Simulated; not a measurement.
# H_i (bond centre, by F) (−1) in a 64-atom cell of YF3 (Pnma), part 2 of 2

Aim: the structure, spin and electronic states of H_i (bond centre, by F) in YF3 (Pnma) with charge −1. The model is a cell of 64 host atoms with 1 H put in.

Plane-wave PAW DFT, r2SCAN; relaxation and single points of a defect supercell at fixed charge in a uniform background.

So far: The starting structure; Relaxation, r2SCAN.

## 2. Relaxation, r2SCAN (continued)

Level of this step: plane-wave PAW DFT, r2SCAN; relaxation of all atoms of a defect supercell at fixed charge in a uniform background.

The steps of the relaxation:

```tsv
step	energy less that of the first step (eV)	largest force component (eV/Å)
1	0.0000	23.6220
2	-6.3111	9.0234
3	-8.8147	4.3836
4	-10.0029	0.9551
5	-10.4719	0.6457
6	-10.6725	0.9000
7	-10.9284	0.7468
8	-11.2255	0.6894
9	-11.5310	0.6811
10	-11.9346	0.6483
11	-12.3189	0.5539
12	-12.6385	0.2659
13	-12.6731	0.1874
14	-12.6906	0.0294
15	-12.6908	0.0089
```

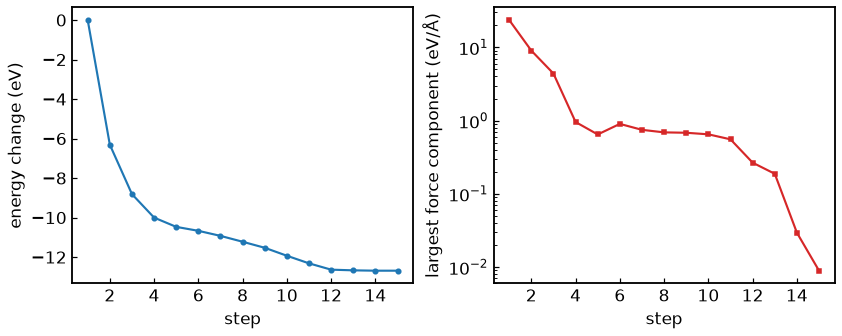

Energy and largest force along the relaxation.

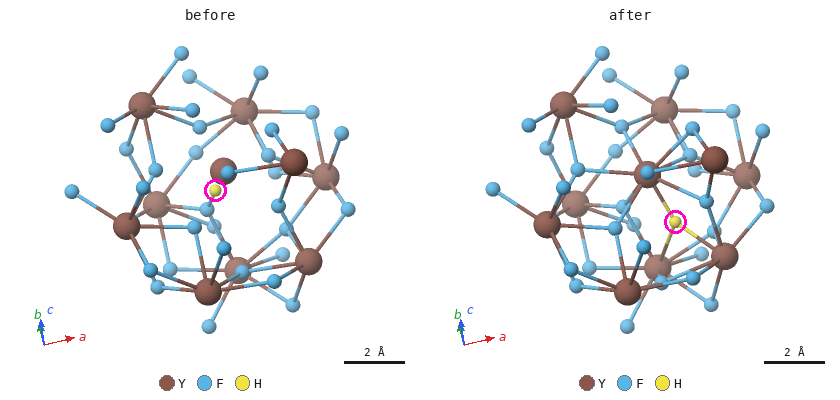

Before and after: the atoms that start within 5 Å of the centre. H65, which moves most, is ringed if it is among them.

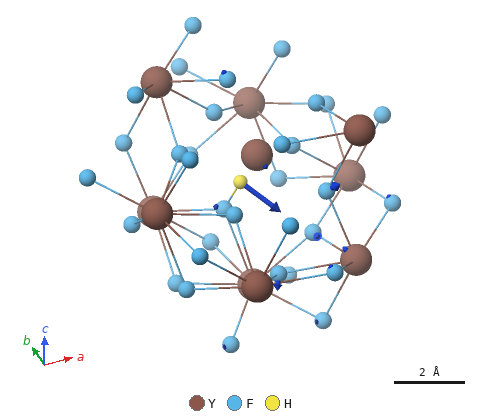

Displacements in the relaxation from the typed sites near the centre, scaled, the mean shift taken out; the longest in the cell stands for 1.74 Å.

The atoms that moved most (Å, from the sites as typed, ahead of the random displacement, the mean shift of all atoms taken out):

```tsv
atom	dx	dy	dz	length
H65	1.535	0.000	-0.821	1.741
F56	0.349	0.000	0.297	0.458
F11	0.080	-0.252	-0.294	0.396
F28	0.080	0.252	-0.294	0.396
Y2	-0.170	0.000	0.131	0.214
F51	-0.194	0.000	0.002	0.194
Y37	0.116	0.000	-0.132	0.175
F19	-0.079	0.000	0.142	0.163
```

The largest force component ends at 0.0089 eV/Å, within the tolerance of 0.02 eV/Å. The energy fell by 12.69 eV, counted from the randomly displaced start.

Neighbours of H65 at the end:

```tsv
atom	distance (Å)
Y37	1.962
Y2	2.106
F11	2.118
F28	2.118
F56	2.128
F51	2.230
F41	2.540
F58	2.541
```

## 3. Levels and charges at this geometry

This run also reports how far each state near the gap is spread.

Contents of qm1.point/input.yaml:

```yaml
crystal:
  checkpoint: "../qm1.relax.run"
  host: checkpoint
total_charge: -1
basis:
  ecutwfc: 500
  xc_grid: 2
hamiltonian:
  xc: r2scan
kpoints:
  mp_grid: { grid: [1, 1, 1] }
scf:
  occupations: { method: fixed }
  max_iter: 60
output:
  forces: true
  eigenvalues: true
  charged_corrections:
    epsilon: [2.81, 2.74, 2.67]
    static_epsilon: [10.69, 10.35, 16.22]
    defect_position: [0.402248, 0.347752, 0.66232]
  eigenstates: { localisation: true }
  populations: true
  band_densities: [{ bands: [v1, v1] }, { bands: [c1, c1] }]
  write_density: true
  write_potential: true
  volumetric_format: npy
  elf: true
checkpoint:
  read: "../qm1.relax.run"
  write: "../qm1.point.run"
  compress: false
  write_wavefunctions: false
  write_every: 100000
```

Command:

```
dft run input.yaml --threads 4 --pin off --max-ram 6594MiB --backend cpu --events-out ev --progress --plain --runs-dir out
```

Numbers of over 12 decimals in the logs are rounded to 6 here.

The log of the run:

```text
[...]
crystal.checkpoint: the structure is that of <dir>, a `relax` run, at its step 15: its result, under r2scan at a charge of -1 e; 65 atoms read, 0 with a starting moment; crystal.structure_sha256 for this input is
[...]
Crystal: 65 atoms, lattice volume = 766.085 Å³
Basis set: ecut = 500 eV, 19437 PW (Γ), exchange–correlation on 144×144×128 points (8 copies of the dense FFT grid, shifted against one another)
Bands: 322, of which v1, the nominal top of the filled ones, is band 257 counted from 1 (256 counted from 0)
Symmetry: 1 space group operations
[...]
k-points: 1
[...]
Stability of the state it starts from, as read at its close in the unpolarized treatment: not read negative (Ritz values of 1 − χ₀K, real part plus size of imaginary part, from 1.1 to 1.6, by its mixing steps under no symmetry)
[...]
SCF iter   1: F=—  HF=-100775.329425 eV  |F-HF|=—  |Δ(HF+E_count)|=         —  Δρ=4.51e-7  dr2=1.27e-9  dr2_τ=1.24e-10  ethr=1.00e-12  ⟨swp⟩=3.0  Hψ=789  notcnv=0
[...]
SCF iter   2: F=-100775.329425 eV  HF=-100775.329425 eV  |F-HF|=1.75e-10  |Δ(HF+E_count)|=  4.37e-10  Δρ=2.81e-7  dr2=5.53e-10  dr2_τ=4.53e-11  ethr=1.00e-12  ⟨swp⟩=6.0  Hψ=1263  notcnv=0
SCF 1 converged in 2 iterations: F = -100775.329425 eV  dr2 = 5.53e-10
[...]
SCF converged after 2 iterations
Free energy (F): -100775.329425 eV
[...]
Internal energy: -100775.329425 eV  (E = F + TS)
E sigma→0 (E₀):  -100775.329425 eV
Fermi energy:    8.373462 eV
[...]
--- Forces (eV/Å), atoms counted from 1 ---
  atom   1  Y     -0.00883941     0.00114831    -0.00235223
  atom   2  Y      0.00426747    -0.00051754    -0.00511484
  [... 34 atoms left out ...]
  atom  37  Y     -0.00006676     0.00137808     0.00423453
  [... 3 atoms left out ...]
  atom  41  F     -0.00050384     0.00400422     0.00082922
  [... 1 atom left out ...]
  atom  43  F     -0.00077349     0.00182007    -0.00109854
  [... 3 atoms left out ...]
  atom  47  F      0.00106398    -0.00149357     0.00080055
  [... 3 atoms left out ...]
  atom  51  F      0.00161394    -0.00018795     0.00061157
  [... 4 atoms left out ...]
  atom  56  F     -0.00082184     0.00019421    -0.00000266
  [... 1 atom left out ...]
  atom  58  F      0.00049915    -0.00434871     0.00071658
  [... 1 atom left out ...]
  atom  60  F     -0.00030841    -0.00191625    -0.00109611
  [... 2 atoms left out ...]
  atom  63  F      0.00106682     0.00052510     0.00060083
  [... 1 atom left out ...]
  atom  65  H      0.00163148     0.00098611    -0.00443384
  max |Σ_I F_I| component: 3.57e-3 eV/Å
[...]
F Makov-Payne    = n/a  (the rows are of the electrons' constant alone; dft place-levels tells what screens the charge)
[...]
--- Band table (eV) ---
[...]
--- Löwdin populations: 65 sites ---
  site symbol       q [e]
     0      Y      9.5332
     1      Y      9.5901
  [... 34 atoms left out ...]
    36      Y      9.6504
  [... 3 atoms left out ...]
    40      F      7.4623
  [... 1 atom left out ...]
    42      F      7.4797
  [... 3 atoms left out ...]
    46      F      7.4771
  [... 3 atoms left out ...]
    50      F      7.4829
  [... 4 atoms left out ...]
    55      F      7.4605
  [... 1 atom left out ...]
    57      F      7.4623
  [... 1 atom left out ...]
    59      F      7.4797
  [... 2 atoms left out ...]
    62      F      7.4771
  [... 1 atom left out ...]
    64      H      1.2727
  spilling = 0.002533 (of n_electrons = 514.000000)
--- Band densities, each state counted as filled ---
  window                                       electrons  max residual (eV)  cut levels
  bands: [v1, v1]                               2.000000             2.6e-9           0
  bands: [c1, c1]                               2.000000             2.5e-6           0
```

The job ended after 6.9 s (4 threads of Arm Neoverse V2, shared host; peak memory 1.3 GiB; 25 s of CPU time).

From eigenstates.tsv, first k-point; energies on the run's zero. The participation number counts the atoms that a state is spread over, of 65; bands count from 0.

```tsv
spin	band	energy (eV)	occupation	participation	largest share on	share
both	251	4.960	2.00	19.4	F48	0.09
both	252	4.968	2.00	16.6	F24	0.17
both	253	4.980	2.00	30.7	F19	0.08
both	254	5.011	2.00	13.3	F56	0.15
both	255	5.093	2.00	17.4	F19	0.16
both	256	8.373	2.00	2.6	H65	0.60
both	257	13.598	0.00	22.2	Y3	0.09
both	258	13.693	0.00	24.3	Y2	0.10
both	259	13.718	0.00	18.0	Y38	0.17
both	260	13.810	0.00	11.7	Y5	0.23
both	261	13.860	0.00	27.1	Y2	0.08
```

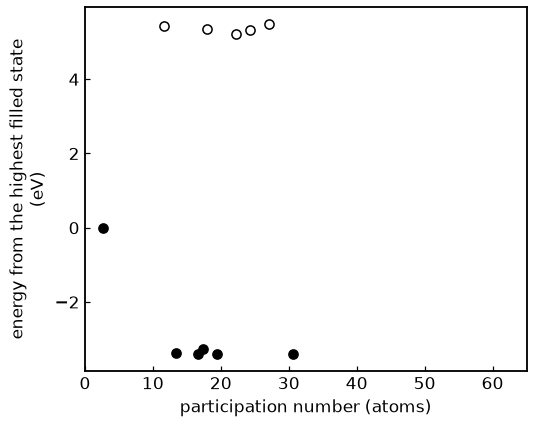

States next to the filling edge at the first k-point: energy against spread. Filled marks are occupied, open marks empty.

Under r2SCAN at the zone centre alone, the highest filled state is spread over 3 of 65 atoms, and the lowest empty one, 5.22 eV above it, is spread over 22 of 65 atoms.

Löwdin populations of the atoms near the centre, and their excess over far atoms of the same element, which can also hold differences between inequivalent host sites (the log counts sites from 0):

```tsv
atom	distance from the centre (Å)	electrons	excess
Y37	1.08	9.650	0.137
F51	1.25	7.483	0.004
H65	1.74	1.273	-
F63	2.26	7.477	-0.002
F47	2.26	7.477	-0.002
F41	2.31	7.462	-0.017
F58	2.31	7.462	-0.017
F56	3.12	7.460	-0.019
```

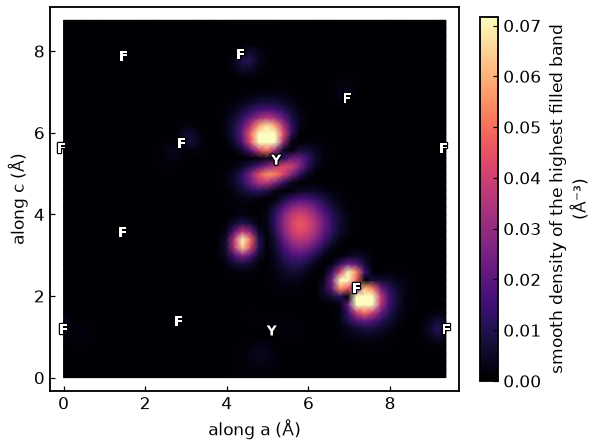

Smooth density of the highest filled band in the ac plane at fractional y = 0.348, through the centre, with atoms of Y and F within 0.45 Å of it.

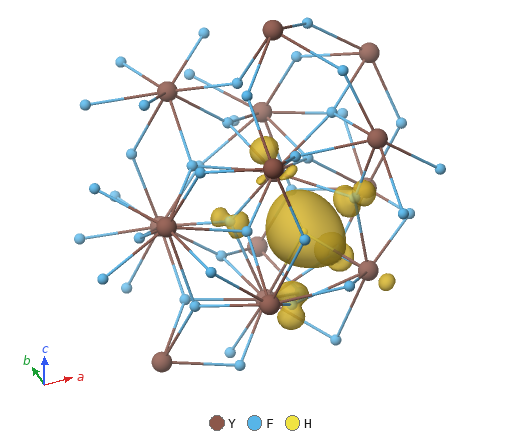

Surface of smooth density of the highest filled band = 0.055 Å⁻³, which holds about 70 % of the integral of its size. Atoms within 5.5 Å of the centre are drawn.

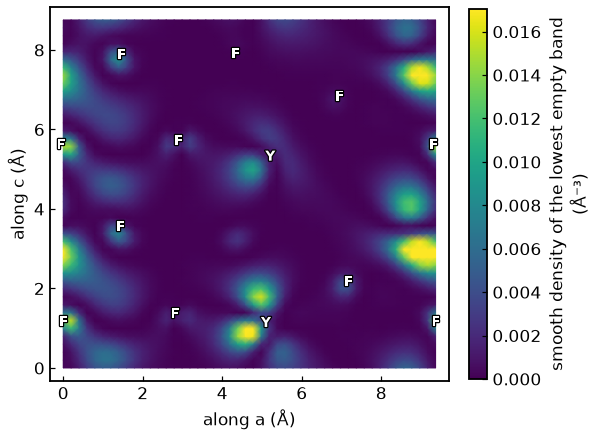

Smooth density of the lowest empty band in the ac plane at fractional y = 0.348, through the centre, with atoms of Y and F within 0.45 Å of it.

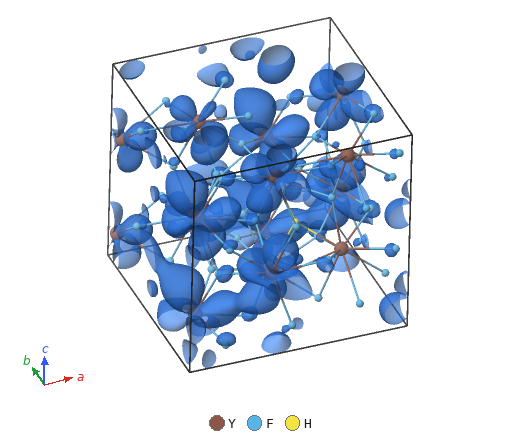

Surface of smooth density of the lowest empty band = 0.006 Å⁻³, which holds about 70 % of the integral of its size. H lies hidden behind other atoms in this view.

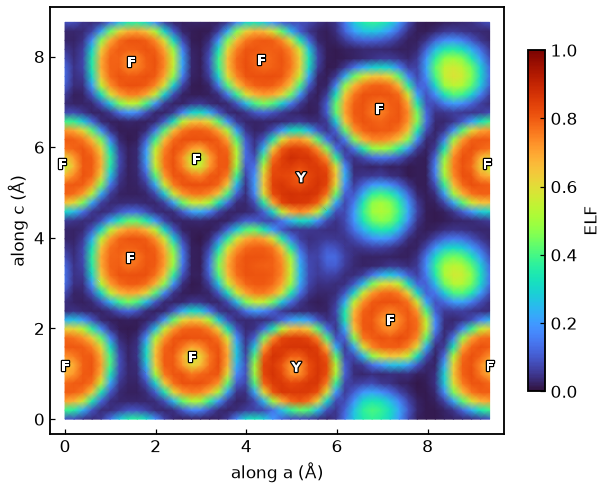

ELF in the ac plane at fractional y = 0.348, through the centre, with atoms of Y and F within 0.45 Å of it. It is the smooth field of the valence electrons, not physical close to the nuclei.

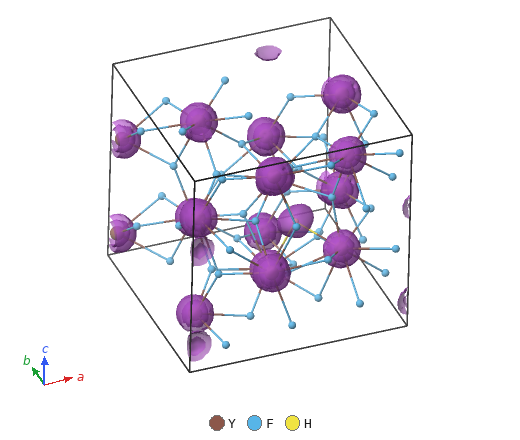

Surface of ELF = 0.85. H lies hidden behind other atoms in this view.

From the caveats of place-levels on the r2SCAN run of this state at the zone centre alone, each cut to its opening words:

- charge −1: how wide its charge is, is not read beside other atoms or cores, and a band state would take no correction
- charge −1: its only k-point is the zone centre, where a defect's energies can be off by tenths of an eV or more
- charge −1: its displacements don't fall off away from the defect: farther atoms stand 0.07 Å off the host's places

## 4. Results

```yaml
charge: −1
total_moment: none, the run has no spin polarisation
energy_gained_in_the_first_finished_relaxation_of_this_state_as_set_up: 12.69 eV, from the start as set up
largest_displacement_from_the_places_given_at_the_start: 1.74 Å
neighbours_of_h65: Y 1.96, Y 2.11, F 2.12, F 2.12, F 2.13, F 2.23 Å
correction_by_place_levels_image_charge_and_alignment_r2scan: 0.11 eV
highest_filled_state_at_the_first_k_point: spread over 3 of 65 atoms
lowest_empty_state_at_the_first_k_point: 5.22 eV above it, spread over 22 of 65 atoms
```

In words: At charge −1 the cell relaxes by 12.69 eV from its start (a figure that depends in part on that start) in its first finished relaxation; after the last one (r2SCAN) atoms stand up to 1.74 Å from the places given at the start; at the first k-point the highest filled state is spread over 3 of 65 atoms and the lowest empty one lies 5.22 eV above it. place-levels (r2SCAN) holds charge −1 at 0 μB, and puts (0/−1) at 4.59 eV (no change of the lowest state) above the valence top, with a gap of 8.67 eV. The energy fell by 12.691 eV from the randomly displaced start; against the sites as typed, H65 ends farthest off, by 1.74 Å, once the mean shift is taken out. H65 ends 1.74 Å from where it was put, so the defect's name tells the start alone. What this leaves open: sampling at the zone centre alone can move energies of charged and open-shell states by tenths of an eV or more in cells of this size; the images are only 8.8 Å apart; r2SCAN makes the gap too small and tends to spread out bound carriers.

[Logs are printed without paths, hosts, clocks, repeated set-up lines and the standing remarks that a program may print on its own settings, such as how far it seeks lower states.]

[Hosts, paths, dates, database ids (printed as entryN), source tags and the programs' standing remarks are cut or masked in the printed files.]

[A defect's name tells the site on which it was built; relaxed atoms can leave that site.]

[For some hosts the program warned that the k-mesh of the response run may be too coarse for force constants and the static dielectric constant; such warnings are not shown here.]
